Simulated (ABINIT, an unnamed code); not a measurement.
## Quasiparticle gap of Na3P (P6_3/mmc) in ABINIT

How does a plane-wave GW calculation on Na3P (P6_3/mmc) run from the first input to the gap?

Calculated with ABINIT 10.8.3; LDA and many-body steps on it, plane waves.

**1. Starting point**

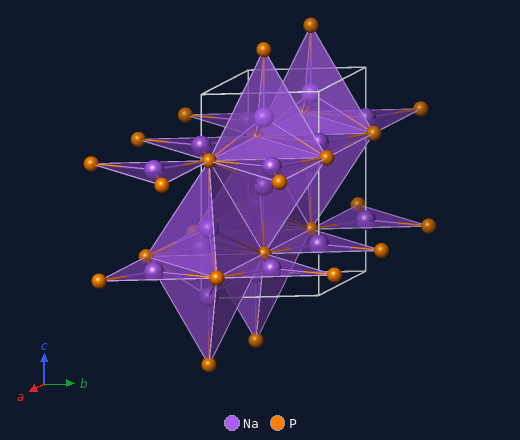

Start, viewed slightly off an axis; sodium purple, phosphorus orange. 2×1×1 cells are drawn. Some periodic images of atoms are drawn too.

The cell and positions come from the Crystallography Open Database and are kept as given unless a step says otherwise.

**2. Ground state**

This step: ABINIT 10.8.3; DFT, LDA, plane waves, norm-conserving pseudopotentials.

The ground-state density comes first.

Contents of run.abi:

```
acell 3*1.0 Angstrom
rprim 
  4.979999999973 0.000000000006 0.000000000000
  -2.489999999992 4.312806510820 0.000000000000
  0.000000000000 0.000000000000 8.797000000000
ntypat 2
znucl 11 15
natom 8
typat 1 1 1 1 1 1 2 2
xred 
  0.000000000000 0.000000000000 0.250000000000
  0.000000000000 0.000000000000 0.750000000000
  0.333333333333 0.666666666667 0.583000000000
  0.666666666667 0.333333333333 0.083000000000
  0.333333333333 0.666666666667 0.917000000000
  0.666666666667 0.333333333333 0.417000000000
  0.333333333333 0.666666666667 0.250000000000
  0.666666666667 0.333333333333 0.750000000000
pp_dirpath "pseudos"
pseudos "Na.upf, P.upf"
ecut 38
ngkpt 6 6 4
nshiftk 1
shiftk 0 0 0
kptopt 1
chksymbreak 0
nband 40
occopt 1
tolvrs 1e-10
nstep 60
prtwf 0
optforces 0
optstress 0
indata_prefix "in"
outdata_prefix "out"
tmpdata_prefix "tmp"
```

Launch:

```console
> OMP_NUM_THREADS=1 mpirun -n 4 abinit run.abi > log
```

Numbers of over 12 decimals in the logs are rounded to 6 here.

Log:

```text
.Version 10.8.3 of ABINIT. v10.8.2 released Aug 2026.

 Symmetries : space group P6_3/m m c (#194); Bravais hP (primitive hexag.)
================================================================================
 Values of the parameters that define the memory need of the present run
     intxc =       0    ionmov =       0      iscf =       7    lmnmax =       6
     lnmax =       6     mgfft =      96  mpssoang =       3    mqgrid =    4614
     natom =       8  nloc_mem =       1    nspden =       1   nspinor =       1
    nsppol =       1      nsym =      24    n1xccc =    2501    ntypat =       2
    occopt =       1   xclevel =       1
-    mband =          40        mffmem =           1         mkmem =           6
       mpw =       14340          nfft =      279936          nkpt =          21
================================================================================
  Rough estimation (10% accuracy) of disk space for files :
================================================================================

--------------------------------------------------------------------------------
------------- Echo of variables that govern the present computation ------------
--------------------------------------------------------------------------------
 -outvars: echo values of preprocessed input variables --------
            acell      1.8897261259E+00  1.8897261259E+00  1.8897261259E+00 Bohr

      chksymbreak           0
             ecut      3.80000000E+01 Hartree
-          fftalg         312

              ixc       -1012
              kpt      0.00000000E+00  0.00000000E+00  0.00000000E+00
                       1.66666667E-01  0.00000000E+00  0.00000000E+00
                       3.33333333E-01  0.00000000E+00  0.00000000E+00
                       5.00000000E-01  0.00000000E+00  0.00000000E+00
                       1.66666667E-01  1.66666667E-01  0.00000000E+00
                       3.33333333E-01  1.66666667E-01  0.00000000E+00
                       3.33333333E-01  3.33333333E-01  0.00000000E+00
                       0.00000000E+00  0.00000000E+00  2.50000000E-01
                       1.66666667E-01  0.00000000E+00  2.50000000E-01
   [... 10 further rows ...]
                       3.33333333E-01  1.66666667E-01  5.00000000E-01
                       3.33333333E-01  3.33333333E-01  5.00000000E-01
         kptrlatt        6    0    0      0    6    0      0    0    4
          kptrlen      5.64650166E+01
P           mkmem           6
            natom           8
            nband          40
            ngfft          54      54      96
             nkpt          21
            nstep          60
             nsym          24
           ntypat           2
              occ      2.000000  2.000000  2.000000  2.000000  2.000000  2.000000
                       2.000000  2.000000  2.000000  2.000000  2.000000  2.000000
                       2.000000  2.000000  2.000000  2.000000  2.000000  2.000000
                       2.000000  2.000000  2.000000  2.000000  2.000000  2.000000
                       2.000000  2.000000  2.000000  2.000000  2.000000  2.000000
                       2.000000  2.000000  0.000000  0.000000  0.000000  0.000000
                       0.000000  0.000000  0.000000  0.000000
        optforces           0
        optstress           0
            prtwf           0
            rprim      4.9800000000E+00  6.0000000000E-12  0.0000000000E+00
[...]
spgroup         194

           tolvrs      1.00000000E-10

             xred     -5.5511151231E-17 -5.5511151231E-17  2.5000000000E-01
[...]
znucl       11.00000   15.00000

================================================================================

 chkinp: Checking input parameters for consistency.

================================================================================
== DATASET  1 ==================================================================
-   mpi_nproc: 4, omp_nthreads: 1 (-1 if OMP is not activated)

--- !DatasetInfo
iteration_state: {dtset: 1, }
dimensions: {natom: 8, nkpt: 21, mband: 40, nsppol: 1, nspinor: 1, nspden: 1, mpw: 14340, }
cutoff_energies: {ecut:  38.0, pawecutdg:  -1.0, }
electrons: {nelect:   6.40000000E+01, charge:   0.00000000E+00, occopt:   1.00000000E+00, tsmear:   1.00000000E-02, }

 Real(R)+Recip(G) space primitive vectors, cartesian coordinates (Bohr,Bohr^-1):
 R(1)=  9.4108361  0.0000000  0.0000000  G(1)=  0.1062605  0.0613495  0.0000000
 R(2)= -4.7054181  8.1500231  0.0000000  G(2)=  0.0000000  0.1226990  0.0000000
 R(3)=  0.0000000  0.0000000 16.6239207  G(3)=  0.0000000  0.0000000  0.0601543
 Unit cell volume ucvol=  1.2750303E+03 bohr^3
 Angles (23,13,12)=  9.00000000E+01  9.00000000E+01  1.20000000E+02 degrees

 getcut: wavevector=  0.0000  0.0000  0.0000  ngfft=  54  54  96
         ecut(hartree)=     38.000   => boxcut(ratio)=   2.06827

--- Pseudopotential description ------------------------------------------------
- Na Generated using ONCVPSP code by D. R. Hamann
- 11.00000   9.00000  180309                  znucl, zion, pspdat
12 -1012 1 -1 1968                            pspcod,pspxc,lmax,lloc,mmax
     nproj     2     2     0
  pspatm : epsatm=    9.37365322
         --- l  ekb(1:nproj) -->
[...]
pspatm: atomic psp has been read  and splines computed

- P Generated using ONCVPSP code by D. R. Hamann
- 15.00000   5.00000  180309                  znucl, zion, pspdat
12 -1012 2 -1 1298                            pspcod,pspxc,lmax,lloc,mmax
     nproj     2     2     2
  pspatm : epsatm=    7.03163270
         --- l  ekb(1:nproj) -->
[...]
pspatm: atomic psp has been read  and splines computed

   4.49953182E+03                                ecore*ucvol(ha*bohr**3)
--------------------------------------------------------------------------------

_setup2: Arith. and geom. avg. npw (full set) are   14266.368   14266.350

================================================================================

--- !BeginCycle
iteration_state: {dtset: 1, }
solver: {iscf: 7, nstep: 60, nline: 4, wfoptalg: 0, }
tolerances: {tolvrs: 1.00E-10, }

     iter   Etot(hartree)      deltaE(h)  residm     vres2
 ETOT  1  -286.96052163892    -2.870E+02 4.436E-01 1.384E+03
 ETOT  2  -287.68194943737    -7.214E-01 6.777E-03 1.339E+02
 ETOT  3  -287.70006631479    -1.812E-02 1.205E-03 5.418E+00
 ETOT  4  -287.70038552069    -3.192E-04 8.771E-04 4.069E-01
 ETOT  5  -287.70040201272    -1.649E-05 1.493E-04 3.401E-02
 ETOT  6  -287.70040344285    -1.430E-06 1.592E-04 1.694E-03
 ETOT  7  -287.70040386281    -4.200E-07 1.380E-04 1.999E-04
 ETOT  8  -287.70040390318    -4.036E-08 1.763E-04 4.174E-06
 ETOT  9  -287.70040390338    -2.051E-10 1.306E-04 1.822E-07
 ETOT 10  -287.70040390343    -4.883E-11 1.546E-04 1.679E-09
 ETOT 11  -287.70040390343     2.331E-12 9.490E-05 1.271E-10
 ETOT 12  -287.70040390342     1.035E-11 1.070E-04 4.192E-12

 At SCF step   12       vres2   =  4.19E-12 < tolvrs=  1.00E-10 =>converged.

--- !ResultsGS
iteration_state: {dtset: 1, }
comment   : Summary of ground state results
lattice_vectors:
- [  9.4108361,   0.0000000,   0.0000000, ]
- [ -4.7054181,   8.1500231,   0.0000000, ]
- [  0.0000000,   0.0000000,  16.6239207, ]
lattice_lengths: [   9.41084,    9.41084,   16.62392, ]
lattice_angles: [ 90.000,  90.000, 120.000, ] # degrees, (23, 13, 12)
lattice_volume:   1.2750303E+03
convergence: {deltae:  1.035E-11, res2:  4.192E-12, residm:  1.070E-04, diffor:  0.000E+00, }
etotal    :  -2.87700404E+02
entropy   :   0.00000000E+00
fermie    :   5.01679618E-02
cartesian_stress_tensor: null
pressure_GPa: null
xred      :
- [ -5.5511E-17,  -5.5511E-17,   2.5000E-01, Na]
- [ -5.5511E-17,  -5.5511E-17,   7.5000E-01, Na]
- [  3.3333E-01,   6.6667E-01,   5.8300E-01, Na]
- [  6.6667E-01,   3.3333E-01,   8.3000E-02, Na]
- [  3.3333E-01,   6.6667E-01,   9.1700E-01, Na]
- [  6.6667E-01,   3.3333E-01,   4.1700E-01, Na]
- [  3.3333E-01,   6.6667E-01,   2.5000E-01,  P]
- [  6.6667E-01,   3.3333E-01,   7.5000E-01,  P]
cartesian_forces: null
force_length_stats: {min: null, max: null, mean: null, }

 Integrated electronic density in atomic spheres:
 ------------------------------------------------
 Atom  Sphere_radius  Integrated_density
[...]
================================================================================

 ----iterations are completed or convergence reached----

 Mean square residual over all n,k,spin=   25.464E-08; max=  10.697E-05
 reduced coordinates (array xred) for    8 atoms
[...]
0.666666666667      0.333333333333      0.083000000000
       0.333333333333      0.666666666667      0.917000000000
       0.666666666667      0.333333333333      0.417000000000
       0.333333333333      0.666666666667      0.250000000000
       0.666666666667      0.333333333333      0.750000000000
 rms dE/dt=  0.0000E+00; max dE/dt=  0.0000E+00; dE/dt below (all hartree)
    1       0.000000000000      0.000000000000      0.000000000000
    2       0.000000000000      0.000000000000      0.000000000000
    3       0.000000000000      0.000000000000      0.000000000000
    4       0.000000000000      0.000000000000      0.000000000000
    5       0.000000000000      0.000000000000      0.000000000000
    6       0.000000000000      0.000000000000      0.000000000000
    7       0.000000000000      0.000000000000      0.000000000000
    8       0.000000000000      0.000000000000      0.000000000000

 cartesian coordinates (angstrom) at end:
    1     -0.000000    -0.000000     2.199250
    2     -0.000000    -0.000000     6.597750
    3     -3.67e-12     2.875204     5.128651
    4      2.490000     1.437602     0.730151
    5     -3.67e-12     2.875204     8.066849
    6      2.490000     1.437602     3.668349
    7     -3.67e-12     2.875204     2.199250
    8      2.490000     1.437602     6.597750
 length scales=  1.889726125908  1.889726125908  1.889726125908 bohr
              =  1.000000000000  1.000000000000  1.000000000000 angstroms
 prteigrs : about to open file out_EIG
 Fermi (or HOMO) energy (hartree) =   0.05017   Average Vxc (hartree)=  -0.30109
 Eigenvalues (hartree) for nkpt=  21  k points:
 kpt#   1, nband= 40, wtk=  0.00694, kpt=  0.0000  0.0000  0.0000 (reduced coord)
  -1.83373   -1.83346   -1.83344   -1.83317   -1.82200   -1.82200   -0.82490   -0.82460
  -0.82460   -0.82449   -0.82411   -0.82411   -0.82317   -0.82317   -0.82266   -0.82266
  -0.82159   -0.82111   -0.81434   -0.81419   -0.81122   -0.81122   -0.81121   -0.81121
  -0.25548   -0.24611   -0.03130    0.04414    0.04539    0.04539    0.05017    0.05017
   0.06227    0.13410    0.20112    0.21600    0.21600    0.21725    0.24116    0.24116
 prteigrs : prtvol=0 or 1, do not print more k-points.

--- !EnergyTerms
iteration_state     : {dtset: 1, }
comment             : Components of total free energy in Hartree
kinetic             :  1.71392625933177E+02
hartree             :  1.13440809508079E+02
xc                  : -4.41283475106900E+01
Ewald energy        : -1.38471581213648E+02
psp_core            :  3.52896065396601E+00
local_psp           : -3.06451637179608E+02
non_local_psp       : -8.70112340946959E+01
total_energy        : -2.87700403903420E+02
total_energy_eV     : -7.82872681374069E+03
band_energy         : -5.22688753540931E+01

== END DATASET(S) ==============================================================
================================================================================

 -outvars: echo values of variables after computation  --------
           etotal     -2.8770040390E+02
            nband          40
             nkpt          21
          spgroup         194
 [... the other variables as echoed above ...]

 Calculation completed.
```

Wall time 2.7 min (4 MPI ranks of Arm Neoverse V1, shared host); peak memory 0.67 GiB; 11 min of CPU time.

Numbers from this step:

| Property | Result |
| --- | --- |
| total energy | -7828.7268 eV |
| gap | 0.3293 eV |
| k of the valence top | 0, 0, 0 |
| k of the conduction bottom | 0, 0, 0 |
| least direct gap | 0.3293 eV |

The gap is direct, at Γ.

(Part 1 of 3 ends here.)

[Paths, hosts, dates, memory and timing lines, banners, echoed tables and standing remarks are left out of the program output.]

[Logs are printed without paths, hosts, clocks, repeated set-up lines and the standing remarks that a program may print on its own settings, such as how far it seeks lower states.]

[Runs of the session that timed out or met a known fault of the program may be left out.]

[Hosts, paths, dates, database ids (printed as entryN), source tags and the programs' standing remarks are cut or masked in the printed files.]

[G0W0 gaps are taken among the corrected bands and points alone; a level outside them can change the order at an edge.]

[Where the unnamed code stands beside ABINIT at settings called matched, ABINIT's density can come from a denser mesh and the files from another edition; pairs whose starting gaps differed by over 0.03 eV were left out, so agreement reads better than it is.]
